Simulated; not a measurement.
# Bond lengths in HgSe₀.₆₈₈S₀.₃₁₂

A zinc-blende alloy, HgSe₀.₆₈₈S₀.₃₁₂, in a cell of 64 atoms, relaxed to a mean lattice constant of 6.176 Å. Calculated with the PBE functional (a plane-wave cutoff of 420 eV and 3 × 3 × 3 k-points). The mixed sites were filled with the most evenly mixed of several hundred random fillings, and cell and atoms were relaxed.

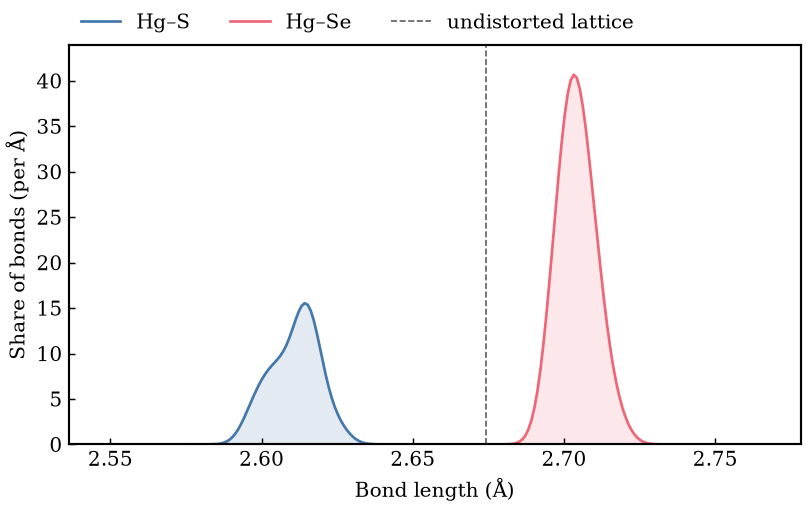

Hg–S bonds average 2.611 Å and Hg–Se bonds 2.704 Å. On the undistorted lattice of this size all of them would measure 2.674 Å (dashed). Diffraction measures that mean lattice, while each kind of bond stays nearer to its own length. The curves are smoothed by 0.004 Å.

Run time: 12 s on 1 × NVIDIA GB200 (shared by up to 2 runs) with 32 threads of Arm Neoverse V2, shared host (cell relaxation, PBE, Hg16Se11S5, 64 atoms, k-mesh 3×3×3, cutoff 420 eV).
